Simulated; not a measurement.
Run report: KCo$_{2}$As$_{2}$, geometry relaxation (part 1 of 2)

KCo$_{2}$As$_{2}$ (I4/mmm, 5 atoms in the cell), computed with DFT r2SCAN, scalar-relativistic, plane waves, PAW, no spin polarisation.

The structure derives from a Materials Project entry. It belongs to a series of runs on one base structure; here: volume × 1.03, shape and atoms relaxed.

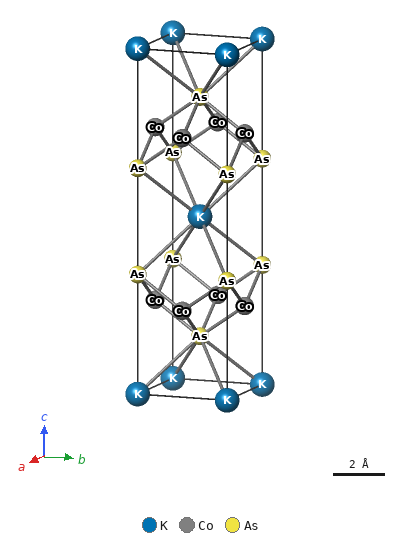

**Figure 1.** The starting structure (ball-and-stick view of the cell 2 times as large as that of the calculation, set on its symmetry axes, seen slightly off an axis). An atom can appear more than once, as a periodic image. Near neighbours in the periodic cell (some may lie outside the picture): K has 8 As at 3.41 Å; Co has 4 As at 2.31 Å; As has 4 Co at 2.31 Å and 4 K at 3.41 Å.

The input:
```yaml
crystal:
  lattice:
    - [-1.8895462468, 1.8895462468, 6.8989503892]
    - [1.8895462468, -1.8895462468, 6.8989503892]
    - [1.8895462468, 1.8895462468, -6.8989503892]
  atoms:
    - { symbol: K, position: [0.0, 0.0, 0.0] }
    - { symbol: Co, position: [0.75, 0.25, 0.5] }
    - { symbol: Co, position: [0.25, 0.75, 0.5] }
    - { symbol: As, position: [0.3461827108, 0.3461827108, 0.0] }
    - { symbol: As, position: [0.6538172892, 0.6538172892, 0.0] }
basis:
  ecutwfc: 500
kpoints:
  mp_grid: { grid: [14, 14, 14] }
hamiltonian:
  xc: r2scan
scf:
  occupations: { method: gaussian, width: 0.1 }
output:
  forces: true
  stress: true
  eigenvalues: true
relax:
  adjacent_minimum: "off"
  f_tol: 0.01
  max_steps: 30
  cell: { stress_tol: 0.1, fix: [volume] }
```

Hardware: 2 threads of Arm Neoverse V2, 24 GiB of memory available, shared host.

Launched with:
```bash
dft run input.yaml --threads 2 --pin off --max-ram 5120MiB --backend cpu --events-out ev --progress --plain --runs-dir out
```

The program's output:
```
basis.fft_grid_basis auto: the FFT boxes are laid along the combinations [[1, 0, 1], [0, 1, 1], [0, 0, 1]] of the cell's own vectors, 3.779, 3.779 and 7.398 Å long. The dense box has 30×30×54 points. Along the cell's own vectors, as sized, it would have 54×54×54, 3.24 times as many. Of the 16 symmetry operations that the crystal satisfies within crystal.symmetry.tolerance (time reversal apart; of a slab, those that keep its plane) the dense box along the cell's own vectors carries 16, and the one as laid loses 12 of those. basis.fft_grid_basis: typed keeps the cell's own vectors: state it where this run's energies or levels are differenced outside the engine with another run's, or held beside a run that keeps those vectors.
Engine: dft, aarch64-unknown-linux-gnu
Pseudopotentials: kind: paw
Pseudopotential: K, paw, valence charge 9, recommended cutoff 500 eV (meta_gga), K.paw
Pseudopotential: Co, paw, valence charge 17, recommended cutoff 500 eV (meta_gga), Co.paw
Pseudopotential: As, paw, valence charge 15, recommended cutoff 500 eV (meta_gga), As.paw
Functional definition: r2SCAN
  parameter k0 = 0.174
  parameter k1 = 0.065
  parameter a1 = 4.9479
  exchange = r2scan_x(k0 = k0, k1 = k1, a1 = a1)
  correlation = r2scan_c
Crystal: 5 atoms, lattice volume = 98.528 Å³
Basis set: ecut = 500 eV, 2517 PW (Γ), FFT grids on a1+a3, a2+a3, a3, exchange–correlation on 120×120×216 points (64 copies of the dense FFT grid, shifted against one another)
Bands: 44, of which v1, the nominal top of the filled ones, is band 37 counted from 1 (36 counted from 0)
Symmetry: 16 space group operations
Space group: I4/mmm (ITA 139), of the structure as read, at distance tolerance 4.6e-5 Å
k-points: 244 of 2744
Non-local potential: K, projectors of the file, l = 0: 3, l = 1: 2, l = 2: 2
Non-local potential: Co, projectors of the file, l = 0: 3, l = 1: 2, l = 2: 3, l = 3: 1
Non-local potential: As, projectors of the file, l = 0: 2, l = 1: 2, l = 2: 3, l = 3: 1
PAW form: soft (Blöchl's): semilocal exchange-correlation on the pseudo side does not see the compensation charge
PAW frozen core: K, regenerated for the run's functional (the file was generated under x = pbe(κ = 0.804, μ = 0.2195149727645171), c = pbe(β = 0.06672455060314922))
PAW frozen core: Co, regenerated for the run's functional (the file was generated under x = pbe(κ = 0.804, μ = 0.2195149727645171), c = pbe(β = 0.06672455060314922))
PAW frozen core: As, regenerated for the run's functional (the file was generated under x = pbe(κ = 0.804, μ = 0.2195149727645171), c = pbe(β = 0.06672455060314922))
PAW one-centre angular grid: K, 302 points (default); XC on 160 Gauss nodes
PAW one-centre angular grid: Co, 590 points (default); XC on 160 Gauss nodes
PAW one-centre angular grid: As, 590 points (default); XC on 160 Gauss nodes
Initial density: superposition of atomic densities (neutral atoms: chi_scale 0, normalization atom), corrected by the library's trained network
Initial wavefunctions: pseudopotential atomic-orbital guess
Functional: x = r2scan, c = r2scan; τ floored in thin density (d = 2e-4 eV/Å³)
SCF iter   1: F=—  HF=-21536.487640 eV  |F-HF|=—  |Δ(HF+E_count)|=         —  Δρ=7.91e-3  dr2=4.53e-2  dr2_τ=7.51e-2  ethr=1.77e-3  ⟨swp⟩=7.3  Hψ=41459  notcnv=0
preconditioner: auto → LDOS  [metal: Δε(μ)=0.008 eV  Ē_g=9.199 eV  σ=0.100 eV  W_gap=0.05  n_scr=32 (ndim 8)  ℏωp=22.1 eV  f_vac=0.074  D(μ)=1.80/eV (n_scr^D=10)  β→1.0]
SCF iter   2: F=—  HF=-21536.608628 eV  |F-HF|=—  |Δ(HF+E_count)|=   1.21e-1  Δρ=5.17e-3  dr2=2.30e-2  dr2_τ=8.81e-4  ethr=6.21e-5  ⟨swp⟩=2.1  Hψ=22672  notcnv=0  defer=482
SCF iter   3: F=—  HF=-21536.605307 eV  |F-HF|=—  |Δ(HF+E_count)|=   3.32e-3  Δρ=4.93e-3  dr2=1.68e-2  dr2_τ=1.44e-4  ethr=3.16e-5  ⟨swp⟩=2.0  Hψ=18551  notcnv=0  defer=482
SCF iter   4: F=—  HF=-21536.602925 eV  |F-HF|=—  |Δ(HF+E_count)|=   2.38e-3  Δρ=4.90e-4  dr2=2.19e-4  dr2_τ=3.92e-5  ethr=2.31e-5  ⟨swp⟩=2.0  Hψ=13247  notcnv=0  defer=482
SCF iter   5: F=—  HF=-21536.602804 eV  |F-HF|=—  |Δ(HF+E_count)|=   1.21e-4  Δρ=4.22e-4  dr2=1.19e-4  dr2_τ=1.75e-6  ethr=3.00e-7  ⟨swp⟩=2.0  Hψ=17237  notcnv=0  defer=482
SCF iter   6: F=—  HF=-21536.602801 eV  |F-HF|=—  |Δ(HF+E_count)|=   2.81e-6  Δρ=9.39e-5  dr2=6.03e-6  dr2_τ=4.19e-7  ethr=1.63e-7  ⟨swp⟩=1.6  Hψ=10639  notcnv=0  defer=482
SCF iter   7: F=—  HF=-21536.602805 eV  |F-HF|=—  |Δ(HF+E_count)|=   3.72e-6  Δρ=9.76e-6  dr2=5.06e-8  dr2_τ=4.33e-9  ethr=1.37e-10  ⟨swp⟩=9.2  Hψ=55998  notcnv=0
SCF iter   8: F=-21536.602805 eV  HF=-21536.602805 eV  |F-HF|=1.89e-9  |Δ(HF+E_count)|=   7.80e-8  Δρ=2.80e-6  dr2=3.66e-9  dr2_τ=7.38e-10  ethr=6.93e-11  ⟨swp⟩=2.0  Hψ=36800  notcnv=0
SCF 1 converged in 8 iterations: F = -21536.602805 eV  dr2 = 3.66e-9
  greatest PAW one-centre occupation: 1.003 electrons in one spin orbital (limit 2), on the Co atom at site 2 (counted from 0), in its partial waves of l = 1
relax step   1: F+E_penalty+E_count = -21536.60280506 eV  Δ(F+E_penalty+E_count) = +0.000e0 eV  max|allowed force component| = 3.760e-1 eV/Å  Δτ_max = 0.0000 Å  P = -2.608 GPa  Ω = 98.528 Å³  fix = [volume]  reactions: volume -2.608 GPa  (8 SCF iters, dr2 threshold 1.00e-7 eV, accepted)
Initial density: handed on by an earlier stage of this run
Initial wavefunctions: those handed on with the density
iter 1 solved again at ethr=1.35e-6 eV; its pass at ethr=3.10e-3 eV (dr2=9.82e-4 eV) is discarded
SCF iter   1: F=—  HF=-21536.610646 eV  |F-HF|=—  |Δ(HF+E_count)|=         —  Δρ=1.20e-3  dr2=9.14e-4  dr2_τ=3.37e-3  ethr=1.35e-6  ⟨swp⟩=2.5  Hψ=47890  notcnv=0
preconditioner: auto → LDOS  [metal: Δε(μ)=0.003 eV  Ē_g=9.208 eV  σ=0.100 eV  W_gap=0.02  n_scr=32 (ndim 8)  ℏωp=22.1 eV  f_vac=0.083  D(μ)=1.81/eV (n_scr^D=12)  β→1.0]
SCF iter   2: F=—  HF=-21536.612953 eV  |F-HF|=—  |Δ(HF+E_count)|=   2.31e-3  Δρ=5.25e-4  dr2=6.16e-4  dr2_τ=6.53e-6  ethr=1.25e-6  ⟨swp⟩=2.0  Hψ=19726  notcnv=0
SCF iter   3: F=—  HF=-21536.612846 eV  |F-HF|=—  |Δ(HF+E_count)|=   1.07e-4  Δρ=3.17e-4  dr2=6.62e-5  dr2_τ=2.72e-6  ethr=8.44e-7  ⟨swp⟩=2.0  Hψ=13727  notcnv=0
SCF iter   4: F=—  HF=-21536.612864 eV  |F-HF|=—  |Δ(HF+E_count)|=   1.84e-5  Δρ=4.06e-4  dr2=9.38e-5  dr2_τ=4.32e-7  ethr=9.07e-8  ⟨swp⟩=2.0  Hψ=19184  notcnv=0
SCF iter   5: F=—  HF=-21536.612850 eV  |F-HF|=—  |Δ(HF+E_count)|=   1.39e-5  Δρ=1.36e-4  dr2=1.01e-5  dr2_τ=1.23e-6  ethr=9.07e-8  ⟨swp⟩=2.0  Hψ=13139  notcnv=0
SCF iter   6: F=—  HF=-21536.612849 eV  |F-HF|=—  |Δ(HF+E_count)|=   1.90e-6  Δρ=3.97e-5  dr2=9.14e-7  dr2_τ=5.32e-8  ethr=1.38e-8  ⟨swp⟩=2.0  Hψ=13374  notcnv=0
SCF iter   7: F=-21536.612848 eV  HF=-21536.612848 eV  |F-HF|=1.53e-8  |Δ(HF+E_count)|=   1.33e-7  Δρ=5.16e-6  dr2=1.76e-8  dr2_τ=5.37e-10  ethr=6.85e-10  ⟨swp⟩=5.5  Hψ=41135  notcnv=0
SCF 2 converged in 7 iterations: F = -21536.612848 eV  dr2 = 1.76e-8
relax step   2: F+E_penalty+E_count = -21536.61284844 eV  Δ(F+E_penalty+E_count) = -1.004e-2 eV  max|allowed force component| = 1.188e-1 eV/Å  Δτ_max = 0.0188 Å  P = -1.794 GPa  Ω = 98.528 Å³  fix = [volume]  reactions: volume -1.794 GPa  (7 SCF iters, dr2 threshold 5.00e-7 eV, accepted)
Basis set: ecut = 500 eV, 2525 PW (Γ), FFT grids on a1+a3, a2+a3, a3, exchange–correlation on 120×120×216 points (64 copies of the dense FFT grid, shifted against one another)
iter 1 solved again at ethr=4.91e-7 eV; its pass at ethr=3.10e-3 eV (dr2=3.58e-4 eV) is discarded
SCF iter   1: F=—  HF=-21536.613215 eV  |F-HF|=—  |Δ(HF+E_count)|=         —  Δρ=6.52e-4  dr2=3.51e-4  dr2_τ=1.54e-3  ethr=4.91e-7  ⟨swp⟩=2.9  Hψ=47966  notcnv=0
preconditioner: auto → LDOS  [metal: Δε(μ)=0.006 eV  Ē_g=9.227 eV  σ=0.100 eV  W_gap=0.04  n_scr=32 (ndim 8)  ℏωp=22.1 eV  f_vac=0.086  D(μ)=1.82/eV (n_scr^D=12)  β→1.0]
SCF iter   2: F=—  HF=-21536.614193 eV  |F-HF|=—  |Δ(HF+E_count)|=   9.78e-4  Δρ=4.18e-4  dr2=2.57e-4  dr2_τ=2.91e-6  ethr=4.81e-7  ⟨swp⟩=2.0  Hψ=19697  notcnv=0
SCF iter   3: F=—  HF=-21536.614158 eV  |F-HF|=—  |Δ(HF+E_count)|=   3.51e-5  Δρ=9.30e-5  dr2=6.11e-6  dr2_τ=5.47e-7  ethr=3.52e-7  ⟨swp⟩=2.0  Hψ=13150  notcnv=0
SCF iter   4: F=—  HF=-21536.614159 eV  |F-HF|=—  |Δ(HF+E_count)|=   1.39e-6  Δρ=3.74e-5  dr2=8.27e-7  dr2_τ=1.01e-8  ethr=8.37e-9  ⟨swp⟩=2.0  Hψ=14420  notcnv=0
SCF iter   5: F=-21536.614159 eV  HF=-21536.614159 eV  |F-HF|=4.25e-7  |Δ(HF+E_count)|=   3.06e-7  Δρ=2.69e-5  dr2=4.35e-7  dr2_τ=4.37e-9  ethr=6.85e-10  ⟨swp⟩=6.9  Hψ=47938  notcnv=0
SCF 3 converged in 5 iterations: F = -21536.614159 eV  dr2 = 4.35e-7
relax step   3: F+E_penalty+E_count = -21536.61415853 eV  Δ(F+E_penalty+E_count) = -1.310e-3 eV  max|allowed force component| = 1.029e-2 eV/Å  Δτ_max = 0.0094 Å  P = -1.356 GPa  Ω = 98.528 Å³  fix = [volume]  reactions: volume -1.356 GPa  (5 SCF iters, dr2 threshold 5.00e-7 eV, accepted)
iter 1 solved again at ethr=1.39e-8 eV; its pass at ethr=3.10e-3 eV (dr2=1.01e-5 eV) is discarded
SCF iter   1: F=—  HF=-21536.614149 eV  |F-HF|=—  |Δ(HF+E_count)|=         —  Δρ=1.31e-4  dr2=1.30e-5  dr2_τ=5.52e-5  ethr=1.39e-8  ⟨swp⟩=3.0  Hψ=47589  notcnv=0
preconditioner: auto → LDOS  [metal: Δε(μ)=0.005 eV  Ē_g=9.227 eV  σ=0.100 eV  W_gap=0.03  n_scr=32 (ndim 8)  ℏωp=22.1 eV  f_vac=0.086  D(μ)=1.82/eV (n_scr^D=12)  β→1.0]
SCF iter   2: F=—  HF=-21536.614180 eV  |F-HF|=—  |Δ(HF+E_count)|=   3.10e-5  Δρ=1.07e-4  dr2=5.37e-6  dr2_τ=1.85e-7  ethr=1.39e-8  ⟨swp⟩=2.0  Hψ=19226  notcnv=0
SCF iter   3: F=—  HF=-21536.614181 eV  |F-HF|=—  |Δ(HF+E_count)|=   4.30e-7  Δρ=4.19e-5  dr2=1.14e-6  dr2_τ=1.21e-8  ethr=7.36e-9  ⟨swp⟩=2.0  Hψ=13734  notcnv=0
SCF iter   4: F=—  HF=-21536.614181 eV  |F-HF|=—  |Δ(HF+E_count)|=   9.24e-8  Δρ=6.40e-6  dr2=2.14e-8  dr2_τ=5.58e-9  ethr=1.56e-9  ⟨swp⟩=2.0  Hψ=13311  notcnv=0
SCF iter   5: F=-21536.614181 eV  HF=-21536.614181 eV  |F-HF|=2.91e-9  |Δ(HF+E_count)|=   7.70e-9  Δρ=2.76e-6  dr2=4.75e-9  dr2_τ=1.84e-10  ethr=9.06e-12  ⟨swp⟩=5.1  Hψ=40588  notcnv=0
SCF 4 converged in 5 iterations: F = -21536.614181 eV  dr2 = 4.75e-9
relax step   4: F+E_penalty+E_count = -21536.61418084 eV  Δ(F+E_penalty+E_count) = -2.231e-5 eV  max|allowed force component| = 7.483e-4 eV/Å  Δτ_max = 0.0005 Å  P = -1.371 GPa  Ω = 98.528 Å³  energy of the carried Pulay correction = +1.085e-17 eV  fix = [volume]  reactions: volume -1.371 GPa  (5 SCF iters, dr2 threshold 6.61e-9 eV, accepted)
Basis set: ecut = 500 eV, 2525 PW (Γ), FFT grids on a1+a3, a2+a3, a3, exchange–correlation on 120×120×240 points (64 copies of the dense FFT grid, shifted against one another)
Initial wavefunctions: pseudopotential atomic-orbital guess (no wavefunctions were taken with the density)
iter 1 solved again at ethr=6.83e-8 eV; its pass at ethr=3.10e-3 eV (dr2=4.99e-5 eV) is discarded
SCF iter   1: F=—  HF=-21536.614178 eV  |F-HF|=—  |Δ(HF+E_count)|=         —  Δρ=2.73e-5  dr2=6.05e-8  dr2_τ=2.08e-7  ethr=6.83e-8  ⟨swp⟩=3.9  Hψ=71316  notcnv=0
preconditioner: auto → LDOS  [metal: Δε(μ)=0.005 eV  Ē_g=9.227 eV  σ=0.100 eV  W_gap=0.03  n_scr=32 (ndim 8)  ℏωp=22.1 eV  f_vac=0.085  D(μ)=1.82/eV (n_scr^D=12)  β→1.0]
SCF iter   2: F=—  HF=-21536.614182 eV  |F-HF|=—  |Δ(HF+E_count)|=   3.70e-6  Δρ=3.96e-6  dr2=7.46e-9  dr2_τ=2.65e-10  ethr=8.29e-11  ⟨swp⟩=2.4  Hψ=19965  notcnv=0
SCF iter   3: F=—  HF=-21536.614182 eV  |F-HF|=—  |Δ(HF+E_count)|=   1.72e-9  Δρ=1.76e-6  dr2=1.10e-9  dr2_τ=1.04e-10  ethr=1.02e-11  ⟨swp⟩=2.4  Hψ=16457  notcnv=0
SCF iter   4: F=—  HF=-21536.614182 eV  |F-HF|=—  |Δ(HF+E_count)|=  1.89e-10  Δρ=1.15e-6  dr2=8.02e-10  dr2_τ=9.45e-12  ethr=1.00e-12  ⟨swp⟩=6.7  Hψ=46883  notcnv=0
SCF iter   5: F=-21536.614182 eV  HF=-21536.614182 eV  |F-HF|=0.00e0  |Δ(HF+E_count)|=  8.37e-11  Δρ=9.70e-8  dr2=5.78e-12  dr2_τ=1.59e-12  ethr=1.00e-12  ⟨swp⟩=3.0  Hψ=40684  notcnv=0
SCF 5 converged in 5 iterations: F = -21536.614182 eV  dr2 = 5.78e-12
relax step   5: F+E_penalty+E_count = -21536.61418173 eV  Δ(F+E_penalty+E_count) = -8.883e-7 eV  max|allowed force component| = 7.521e-4 eV/Å  Δτ_max = 0.0000 Å  P = -1.372 GPa  Ω = 98.528 Å³  fix = [volume]  reactions: volume -1.372 GPa  stress off target by 8.41e-3 GPa on what of the cell is left free  SCF on the basis re-selected at this cell (its energy is not comparable with the rows above)  (5 SCF iters)
```

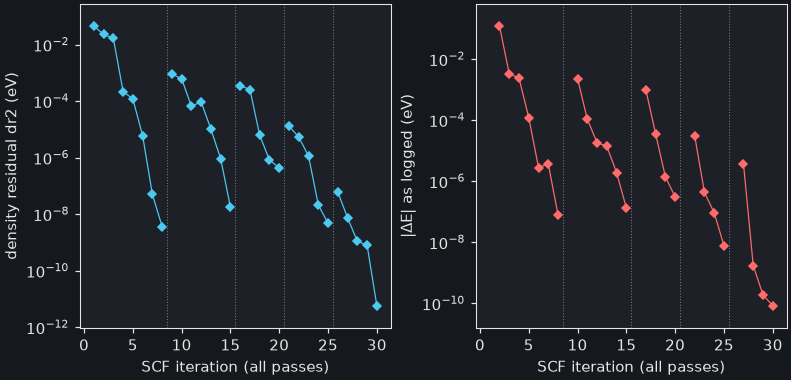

**Figure 2.** Convergence of the self-consistent field: density residual dr2 and size of the energy change against the SCF iteration. The dotted lines part the SCF passes of the relaxation: geometry steps, rejected trials and re-solves on a re-selected basis. The 5 passes take 5 to 8 iterations each, 30 in all.

Run time: the r2SCAN fixed-volume relaxation behind this (5 atoms in its input) took 4.9 min (wall time) on 2 threads of Arm Neoverse V2. The machine was shared, so the time is rough. The program was a development build.
